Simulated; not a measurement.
## Charge state +1 of Ru_Al in AlN (P6_3mc)

One charge state (+1) of a substitutional impurity in AlN (P6_3mc), run in a cell of 72 host atoms with 1 Al taken out and 1 Ru put in.

Calculated with an electronic-structure code; plane-wave PAW DFT, r2SCAN; relaxation and single points of a defect supercell at fixed charge in a uniform background.

### Step 1. The structure

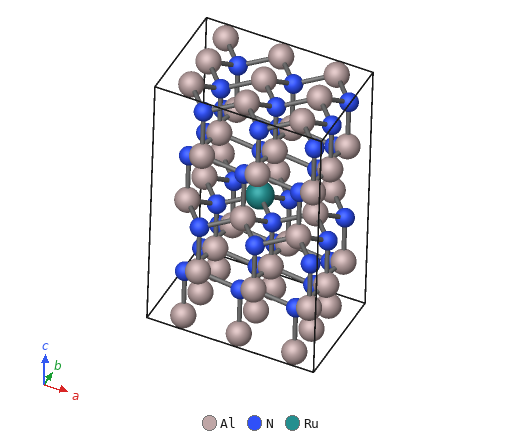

The starting structure, seen slightly off an axis (aluminium light grey, nitrogen blue, ruthenium teal). Some periodic images of atoms are drawn too.

The cell holds 72 atoms: 35 Al, 36 N and 1 Ru. Cell: a = 9.320 Å, b = 9.320 Å, c = 9.956 Å, α = 90.0°, β = 90.0°, γ = 120.0°. It derives from AlN (space group P6_3mc). Nearest the centre at fractional (0.444, 0.556, 0.500): Ru34 at 0.00 Å, N11 at 1.89 Å, N43 at 1.89 Å, N35 at 1.89 Å, N40 at 1.90 Å, Al9 at 3.07 Å, Al13 at 3.07 Å, Al41 at 3.07 Å. The cell carries charge +1.

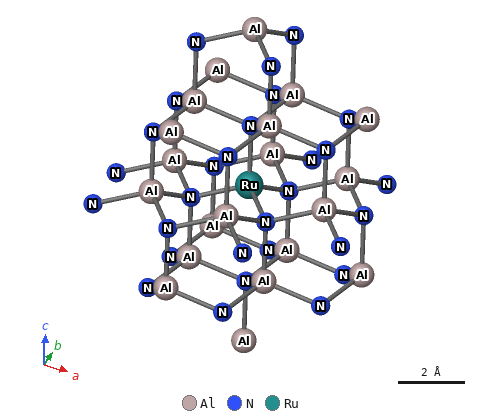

The atoms within 5 Å of the centre.

As a file:

```xyz
72
Lattice="9.3196 0.0000 0.0000 -4.6598 8.0710 0.0000 0.0000 0.0000 9.9565" Properties=species:S:1:pos:R:3 pbc="T T T"
Al    1.5533    0.8968    2.4852
Al    0.0000    1.7936    4.9743
N     1.5533    0.8968    4.3848
N     0.0000    1.7936    1.8957
Al    1.5533    0.8968    7.4634
Al    0.0000    1.7936    9.9525
N     1.5533    0.8968    9.3631
N     0.0000    1.7936    6.8739
Al    0.0000    3.5871    2.4852
Al   -1.5533    4.4839    4.9743
N     0.0000    3.5871    4.3848
N    -1.5533    4.4839    1.8957
Al    0.0000    3.5871    7.4634
Al   -1.5533    4.4839    9.9525
N     0.0000    3.5871    9.3631
N    -1.5533    4.4839    6.8739
Al   -1.5533    6.2774    2.4852
Al   -3.1065    7.1742    4.9743
N    -1.5533    6.2774    4.3848
N    -3.1065    7.1742    1.8957
Al   -1.5533    6.2774    7.4634
Al   -3.1065    7.1742    9.9525
N    -1.5533    6.2774    9.3631
N    -3.1065    7.1742    6.8739
Al    4.6598    0.8968    2.4852
Al    3.1065    1.7936    4.9743
N     4.6598    0.8968    4.3848
N     3.1065    1.7936    1.8957
Al    4.6598    0.8968    7.4634
Al    3.1065    1.7936    9.9525
N     4.6598    0.8968    9.3631
N     3.1065    1.7936    6.8739
Al    3.1065    3.5871    2.4852
Ru    1.5533    4.4839    4.9743
N     3.1065    3.5871    4.3848
N     1.5533    4.4839    1.8957
Al    3.1065    3.5871    7.4634
Al    1.5533    4.4839    9.9525
N     3.1065    3.5871    9.3631
N     1.5533    4.4839    6.8739
Al    1.5533    6.2774    2.4852
Al    0.0000    7.1742    4.9743
N     1.5533    6.2774    4.3848
N     0.0000    7.1742    1.8957
Al    1.5533    6.2774    7.4634
Al    0.0000    7.1742    9.9525
N     1.5533    6.2774    9.3631
N     0.0000    7.1742    6.8739
Al    7.7663    0.8968    2.4852
Al    6.2130    1.7936    4.9743
N     7.7663    0.8968    4.3848
N     6.2130    1.7936    1.8957
Al    7.7663    0.8968    7.4634
Al    6.2130    1.7936    9.9525
N     7.7663    0.8968    9.3631
N     6.2130    1.7936    6.8739
Al    6.2130    3.5871    2.4852
Al    4.6598    4.4839    4.9743
N     6.2130    3.5871    4.3848
N     4.6598    4.4839    1.8957
Al    6.2130    3.5871    7.4634
Al    4.6598    4.4839    9.9525
N     6.2130    3.5871    9.3631
N     4.6598    4.4839    6.8739
Al    4.6598    6.2774    2.4852
Al    3.1065    7.1742    4.9743
N     4.6598    6.2774    4.3848
N     3.1065    7.1742    1.8957
Al    4.6598    6.2774    7.4634
Al    3.1065    7.1742    9.9525
N     4.6598    6.2774    9.3631
N     3.1065    7.1742    6.8739
```

Known beforehand: the electronic dielectric constant, (4.49, 4.49, 4.72), and the static one, (8.15, 8.15, 9.65), computed on the host (DFPT, PBEsol, on the r2SCAN cell), and a cell off the functional's own equilibrium shifts the ionic part.

The cell's shortest repeat is 9.3 Å.

The run is spin-polarised, with the moment locked to 2 μB.

### Step 2. Geometry, r2SCAN

Each atom starts 0.05 Å or so off its site in a random direction: a symmetric start keeps its symmetry, and would miss off-centre moves and Jahn–Teller distortions. Forces are taken at one point at (¼, ¼, ¼). The cell holds 1 electron fewer than the neutral one, with a uniform background that keeps it neutral on the whole. The moment is locked at 2 μB to get this spin state; other moments, where tried, are runs of their own.

qp1_M2.relax/input.yaml reads:

```yaml
crystal:
  lattice:
    - [9.31956554, 9.0e-08, 0.0]
    - [-4.65978284, 8.07098046, 0.0]
    - [0.0, 0.0, 9.95647772]
  atoms:
    - { symbol: Al, position: [0.22222222, 0.11111111, 0.24960167] }
    - { symbol: Al, position: [0.11111111, 0.22222222, 0.49960167] }
    - { symbol: "N", position: [0.22222222, 0.11111111, 0.44039833] }
    - { symbol: "N", position: [0.11111111, 0.22222222, 0.19039833] }
    - { symbol: Al, position: [0.22222222, 0.11111111, 0.74960167] }
    - { symbol: Al, position: [0.11111111, 0.22222222, 0.99960167] }
    - { symbol: "N", position: [0.22222222, 0.11111111, 0.94039833] }
    - { symbol: "N", position: [0.11111111, 0.22222222, 0.69039833] }
    - { symbol: Al, position: [0.22222222, 0.44444444, 0.24960167] }
    - { symbol: Al, position: [0.11111111, 0.55555556, 0.49960167] }
    - { symbol: "N", position: [0.22222222, 0.44444444, 0.44039833] }
    - { symbol: "N", position: [0.11111111, 0.55555556, 0.19039833] }
    - { symbol: Al, position: [0.22222222, 0.44444444, 0.74960167] }
    - { symbol: Al, position: [0.11111111, 0.55555556, 0.99960167] }
    - { symbol: "N", position: [0.22222222, 0.44444444, 0.94039833] }
    - { symbol: "N", position: [0.11111111, 0.55555556, 0.69039833] }
    - { symbol: Al, position: [0.22222222, 0.77777778, 0.24960167] }
    - { symbol: Al, position: [0.11111111, 0.88888889, 0.49960167] }
    - { symbol: "N", position: [0.22222222, 0.77777778, 0.44039833] }
    - { symbol: "N", position: [0.11111111, 0.88888889, 0.19039833] }
    - { symbol: Al, position: [0.22222222, 0.77777778, 0.74960167] }
    - { symbol: Al, position: [0.11111111, 0.88888889, 0.99960167] }
    - { symbol: "N", position: [0.22222222, 0.77777778, 0.94039833] }
    - { symbol: "N", position: [0.11111111, 0.88888889, 0.69039833] }
    - { symbol: Al, position: [0.55555556, 0.11111111, 0.24960167] }
    - { symbol: Al, position: [0.44444444, 0.22222222, 0.49960167] }
    - { symbol: "N", position: [0.55555556, 0.11111111, 0.44039833] }
    - { symbol: "N", position: [0.44444444, 0.22222222, 0.19039833] }
    - { symbol: Al, position: [0.55555556, 0.11111111, 0.74960167] }
    - { symbol: Al, position: [0.44444444, 0.22222222, 0.99960167] }
    - { symbol: "N", position: [0.55555556, 0.11111111, 0.94039833] }
    - { symbol: "N", position: [0.44444444, 0.22222222, 0.69039833] }
    - { symbol: Al, position: [0.55555556, 0.44444444, 0.24960167] }
    - { symbol: Ru, position: [0.44444444, 0.55555556, 0.49960167], spin: 2.0 }
    - { symbol: "N", position: [0.55555556, 0.44444444, 0.44039833] }
    - { symbol: "N", position: [0.44444444, 0.55555556, 0.19039833] }
    - { symbol: Al, position: [0.55555556, 0.44444444, 0.74960167] }
    - { symbol: Al, position: [0.44444444, 0.55555556, 0.99960167] }
    - { symbol: "N", position: [0.55555556, 0.44444444, 0.94039833] }
    - { symbol: "N", position: [0.44444444, 0.55555556, 0.69039833] }
    - { symbol: Al, position: [0.55555556, 0.77777778, 0.24960167] }
    - { symbol: Al, position: [0.44444444, 0.88888889, 0.49960167] }
    - { symbol: "N", position: [0.55555556, 0.77777778, 0.44039833] }
    - { symbol: "N", position: [0.44444444, 0.88888889, 0.19039833] }
    - { symbol: Al, position: [0.55555556, 0.77777778, 0.74960167] }
    - { symbol: Al, position: [0.44444444, 0.88888889, 0.99960167] }
    - { symbol: "N", position: [0.55555556, 0.77777778, 0.94039833] }
    - { symbol: "N", position: [0.44444444, 0.88888889, 0.69039833] }
    - { symbol: Al, position: [0.88888889, 0.11111111, 0.24960167] }
    - { symbol: Al, position: [0.77777778, 0.22222222, 0.49960167] }
    - { symbol: "N", position: [0.88888889, 0.11111111, 0.44039833] }
    - { symbol: "N", position: [0.77777778, 0.22222222, 0.19039833] }
    - { symbol: Al, position: [0.88888889, 0.11111111, 0.74960167] }
    - { symbol: Al, position: [0.77777778, 0.22222222, 0.99960167] }
    - { symbol: "N", position: [0.88888889, 0.11111111, 0.94039833] }
    - { symbol: "N", position: [0.77777778, 0.22222222, 0.69039833] }
    - { symbol: Al, position: [0.88888889, 0.44444444, 0.24960167] }
    - { symbol: Al, position: [0.77777778, 0.55555556, 0.49960167] }
    - { symbol: "N", position: [0.88888889, 0.44444444, 0.44039833] }
    - { symbol: "N", position: [0.77777778, 0.55555556, 0.19039833] }
    - { symbol: Al, position: [0.88888889, 0.44444444, 0.74960167] }
    - { symbol: Al, position: [0.77777778, 0.55555556, 0.99960167] }
    - { symbol: "N", position: [0.88888889, 0.44444444, 0.94039833] }
    - { symbol: "N", position: [0.77777778, 0.55555556, 0.69039833] }
    - { symbol: Al, position: [0.88888889, 0.77777778, 0.24960167] }
    - { symbol: Al, position: [0.77777778, 0.88888889, 0.49960167] }
    - { symbol: "N", position: [0.88888889, 0.77777778, 0.44039833] }
    - { symbol: "N", position: [0.77777778, 0.88888889, 0.19039833] }
    - { symbol: Al, position: [0.88888889, 0.77777778, 0.74960167] }
    - { symbol: Al, position: [0.77777778, 0.88888889, 0.99960167] }
    - { symbol: "N", position: [0.88888889, 0.77777778, 0.94039833] }
    - { symbol: "N", position: [0.77777778, 0.88888889, 0.69039833] }
  host:
    repeats: [3, 3, 2]
    atoms:
      - { symbol: Al, position: [0.66666667, 0.33333333, 0.49920333] }
      - { symbol: Al, position: [0.33333333, 0.66666667, 0.99920333] }
      - { symbol: "N", position: [0.66666667, 0.33333333, 0.88079667] }
      - { symbol: "N", position: [0.33333333, 0.66666667, 0.38079667] }
total_charge: 1
basis:
  ecutwfc: 500
  xc_grid: 2
hamiltonian:
  xc: r2scan
  pseudopotentials: { kind: paw, paw: { folder: soft_1 } }
kpoints:
  mp_grid: { grid: [1, 1, 1], shift: [0.25, 0.25, 0.25] }
magnetization:
  spin_polarized: true
  initial_magnetization: 2
  spin_locking: { lock_magnetization: hard }
scf:
  occupations: { method: fixed }
  max_iter: 80
output:
  forces: true
  charged_corrections:
    epsilon: [4.49, 4.49, 4.72]
    static_epsilon: [8.15, 8.15, 9.65]
    defect_position: [0.444444, 0.555556, 0.499602]
relax:
  f_tol: 0.02
  max_steps: 80
  random_displacement: { amplitude: 0.05, seed: 1510 }
checkpoint:
  write: "../qp1_M2.relax.run"
  compress: false
  write_wavefunctions: true
  write_every: 100000
```

The run is started by

```console
$ dft run input.yaml --threads 4 --pin off --max-ram 15073MiB --backend cpu --events-out ev --progress --plain --runs-dir out
```

Numbers of over 12 decimals in the logs are rounded to 6 here.

Log:

```text
[... repeated set-up lines and file paths are left out, and long positions are rounded to six places ...]
Warning: This run holds its total moment fixed (magnetization.spin_locking.lock_magnetization: hard) and mixes its density by anderson or broyden (scf.mixing.algorithm, typed or taken by auto). [...]
Engine: dft, aarch64-unknown-linux-gnu
Pseudopotentials: kind: paw
Pseudopotential: Al, paw, valence charge 3, recommended cutoff 500 eV (meta_gga), soft_1/Al.paw
Pseudopotential: N, paw, valence charge 5, recommended cutoff 500 eV (meta_gga), soft_1/N.paw
Pseudopotential: Ru, paw, valence charge 16, recommended cutoff 500 eV (meta_gga), soft_1/Ru.paw
Functional definition: r2SCAN
  parameter k0 = 0.174
  parameter k1 = 0.065
  parameter a1 = 4.9479
  exchange = r2scan_x(k0 = k0, k1 = k1, a1 = a1)
  correlation = r2scan_c
Crystal: 72 atoms, lattice volume = 748.907 Å³
Basis set: ecut = 500 eV, 18913 PW (Γ), exchange–correlation on 144×144×150 points (8 copies of the dense FFT grid, shifted against one another)
Bands: 223, of which v1, the nominal top of the filled ones, is band 150 counted from 1 (149 counted from 0)
Symmetry: 1 space group operations
k-points: 1
Non-local potential: Al, projectors of the file, l = 0: 2, l = 1: 2, l = 2: 1
Non-local potential: N, projectors of the file, l = 0: 2, l = 1: 2, l = 2: 1
Non-local potential: Ru, projectors of the file, l = 0: 3, l = 1: 2, l = 2: 2, l = 3: 1
PAW form: soft (Blöchl's): semilocal exchange-correlation on the pseudo side does not see the compensation charge
PAW frozen core: Al, regenerated for the run's functional (the file was generated under x = pbe(κ = 0.804, μ = 0.219515), c = pbe(β = 0.066725))
PAW frozen core: N, regenerated for the run's functional (the file was generated under x = pbe(κ = 0.804, μ = 0.219515), c = pbe(β = 0.066725))
PAW frozen core: Ru, regenerated for the run's functional (the file was generated under x = pbe(κ = 0.804, μ = 0.219515), c = pbe(β = 0.066725))
PAW one-centre angular grid: Al, 302 points (default); XC on 160 Gauss nodes
PAW one-centre angular grid: N, 302 points (default); XC on 160 Gauss nodes
PAW one-centre angular grid: Ru, 590 points (default); XC on 160 Gauss nodes
Initial density: superposition of atomic densities (chi_scale 0.1, normalization cell, long waves kept (reshape's long-wave potential 0.04 eV rms))
Starting moments: Σ|m| = 2 μB on 1 of 72 sites
Initial wavefunctions: pseudopotential atomic-orbital guess
Functional: x = r2scan, c = r2scan; τ floored in thin density (d = 2e-4 eV/Å³)
SCF iter   1: F=—  HF=-38816.535756 eV  |F-HF|=—  |Δ(HF+E_count)|=         —  Δρ=7.20e-2 (↑7.20e-2 ↓7.04e-2)  dr2=1.86e2  dr2_τ=5.14e0  dr2_m=5.48e-1  M=2.000 μB ∫|m|=2.107 μB  β_m=1.20  ethr=3.10e-3  ⟨swp⟩=5.5  Hψ=1593  notcnv=0  defer=140
preconditioner: auto → Resta (q_TF=auto, 2.342 Å⁻¹)  ε∞=3.4  [insulator: Δε(μ)=0.021 eV  Ē_g=15.088 eV  n_scr=162 (ndim 8)  ℏωp=23.2 eV  f_vac=0.000  ε∞_Penn≈3.4]
spin=Collinear: Resta preconditioning applied to the charge; magnetization (m = ρ↑ − ρ↓) channel mixes plain (no charge-response kernel on spin).
SCF iter   2: F=—  HF=-38779.820309 eV  |F-HF|=—  |Δ(HF+E_count)|=    3.67e1  Δρ=3.58e-2 (↑3.58e-2 ↓3.56e-2)  dr2=4.66e1  dr2_τ=4.88e-1  dr2_m=1.41e-2  M=2.000 μB ∫|m|=2.160 μB  β_m=1.20  ethr=3.10e-3  ⟨swp⟩=3.0  Hψ=774  notcnv=0  defer=141  κ⁻¹=1.0e0(r=1)
SCF iter   3: F=—  HF=-38775.146934 eV  |F-HF|=—  |Δ(HF+E_count)|=    4.67e0  Δρ=1.85e-2 (↑1.82e-2 ↓1.85e-2)  dr2=6.90e0  dr2_τ=6.79e-2  dr2_m=1.27e-2  M=2.000 μB ∫|m|=2.187 μB  β_m=1.20  ethr=3.10e-3  ⟨swp⟩=2.0  Hψ=752  notcnv=0  defer=140  κ⁻¹=6.6e-2(r=2)
SCF iter   4: F=—  HF=-38775.787205 eV  |F-HF|=—  |Δ(HF+E_count)|=   6.40e-1  Δρ=1.19e-2 (↑1.19e-2 ↓1.18e-2)  dr2=2.18e0  dr2_τ=3.22e-2  dr2_m=3.53e-3  M=2.000 μB ∫|m|=2.175 μB  β_m=1.20  ethr=2.30e-3  ⟨swp⟩=2.0  Hψ=471  notcnv=0  defer=140  κ⁻¹=1.0e-2(r=3)
[...]
Magnetization: 2.0000 μB (151.0000 up, 149.0000 down)
Absolute magnetization: 2.2077 μB (∫|ρ↑−ρ↓|, with the PAW one-centre terms)
Spin contamination: 0.0157 ħ² per cell (⟨S²⟩ above its minimum at these occupations)
Per-site moments (μB) at R_I (Å): [(2.72473235697894e-5, 0.777361), (0.0038516, 0.764186), (0.000193132, 0.774304), [... 69 left out ...]
Free energy (F): -38778.824390 eV
Harris-Foulkes:  -38778.824390 eV  (|F-HF|=7.71e-10)
Internal energy: -38778.824390 eV  (E = F + TS)
E sigma→0 (E₀):  -38778.824390 eV
Fermi energy:    8.788247 (↑ 8.788247, ↓ 8.366186) eV
--- Per-component energies (eV) ---
  E_band       = 149.735545
  E_kinetic    = 6097.633251
  E_local      = -10517.761562  (includes V_loc(G=0)·N_el)
  E_nonlocal   = 1975.582990
  E_hartree    = 3981.668149
  E_xc         = -3583.025802
  E_vxc        = -4434.174841  (∫ρ·V_xc dr)
  E_paw        = -24823.469175  (= ΣΔE_a)
  E_vpaw       = -1175.976946  (= ΣTr[D̂ρ^β])
  E_aug_tail   = 0.001081  (compensation charges beyond the density's cutoff)
  E_vtau       = 241.095239  (kinetic-family band-sum trace: ∫τ·v_τ [+ j·A + Jᵃ·Aᵃ] dr)
  E_ewald      = -11905.974253
  E_core_change = -3.479069  (= ΣΔE_core)
  E_smearing   = -0.000000  (= −TS)
  E_closure    = -0.000000  (closes the sum)
  E_deformation_potential = 17.466568  (in the stress; not in F)
  Σ components = -38778.824390   (vs F -38778.824390, Δ=0.00e0)
--- Forces (eV/Å), atoms counted from 1 ---
  atom   1  Al    -0.00005238    -0.00188878    -0.00120594
  atom   2  Al    -0.00218114    -0.00284648    -0.00376438
  [... 6 atoms left out ...]
  atom   9  Al    -0.00134960    -0.00349628     0.00311862
  [... 1 atom left out ...]
  atom  11  N     -0.00259332    -0.00290829     0.00076775
  [... 1 atom left out ...]
  atom  13  Al    -0.00055618     0.00233766     0.00266153
  [... 20 atoms left out ...]
  atom  34  Ru    -0.00521147    -0.00568807    -0.00319199
  atom  35  N     -0.00224400     0.00208040    -0.00446852
  [... 1 atom left out ...]
  atom  37  Al     0.00176016    -0.00176215    -0.00040792
  [... 2 atoms left out ...]
  atom  40  N     -0.00083900    -0.00294196     0.00657501
  atom  41  Al     0.00219575     0.00365106     0.00359230
  [... 1 atom left out ...]
  atom  43  N      0.00034687     0.00636743    -0.00349815
  [... 1 atom left out ...]
  atom  45  Al    -0.00227576     0.00084625     0.00128868
  [... 27 atoms left out ...]
  max |Σ_I F_I| component: 2.33e-2 eV/Å
--- Charged-cell corrections in eV (Makov–Payne, q = +1.000 e, ε = [8.150, 8.150, 9.650]) ---
  F (periodic)     = -38778.824390  (uncorrected; the corrections below are reported, never added to it)
  E_corr1          = +0.262777  (monopole, q²α_M/2ε̄L, of the cell on which ε is isotropic)
  F Makov-Payne    = -38778.561612  (F + E_corr1; no measured alignment; for a localised charge, not one spread in a band: unchecked)
  no potential alignment in this run, which stands beside a crystal: run the host's input off dft write-host-input, and read the two finished runs by dft place-levels (neither reads a slab, a wire or a sheet, whose cell leaves a vacuum)
--- Band table (eV) ---
  k-point 0 ↑: bands = ["-67.7539", "-37.5080", "-37.0503", "-36.5681", [... 215 left out ...] "18.0441", "18.0919", "18.1543", "18.2041"]
  k-point 0 ↓: bands = ["-66.4109", "-35.7653", "-35.6658", "-35.4313", [... 215 left out ...] "18.0688", "18.1123", "18.1854", "18.2278"]
--- Relaxed structure (10 steps of the walk, 8 accepted, 0 SCFs on fresh bases) ---
  F+E_penalty+E_count = -38778.82438970 eV   max|allowed force component| = 8.708e-3 eV/Å
  atoms:
    - { symbol: Al, position: [0.222827, 0.110518, 0.249367] }
    - { symbol: Al, position: [0.106493, 0.212887, 0.503253] }
    [... 6 atoms left out ...]
    - { symbol: Al, position: [0.216013, 0.440133, 0.245569] }
    [... 1 atom left out ...]
    - { symbol: N, position: [0.202885, 0.427989, 0.439159] }
    [... 1 atom left out ...]
    - { symbol: Al, position: [0.220077, 0.443319, 0.749769] }
    [... 20 atoms left out ...]
    - { symbol: Ru, position: [0.438555, 0.562756, 0.480976] }
    - { symbol: N, position: [0.559102, 0.441581, 0.437795] }
    [... 1 atom left out ...]
    - { symbol: Al, position: [0.556254, 0.444737, 0.748800] }
    [... 2 atoms left out ...]
    - { symbol: N, position: [0.444104, 0.557083, 0.686095] }
    - { symbol: Al, position: [0.560832, 0.784965, 0.245564] }
    [... 1 atom left out ...]
    - { symbol: N, position: [0.573034, 0.798242, 0.439311] }
    [... 1 atom left out ...]
    - { symbol: Al, position: [0.557748, 0.780995, 0.749812] }
    [... 27 atoms left out ...]
[key lines of the parts left out:]
SCF converged after 2 iterations
```

Run time: 6.4 min. Hardware: 4 threads of Arm Neoverse V1, shared host; peak memory 2.7 GiB; 25 min of CPU time.

(Continued in part 2 of 2.)

[Logs are printed without paths, hosts, clocks, repeated set-up lines and the standing remarks that a program may print on its own settings, such as how far it seeks lower states.]

[Hosts, paths, dates, database ids (printed as entryN), source tags and the programs' standing remarks are cut or masked in the printed files.]

[A defect's name tells the site on which it was built; relaxed atoms can leave that site.]

[For some hosts the program warned that the k-mesh of the response run may be too coarse for force constants and the static dielectric constant; such warnings are not shown here.]
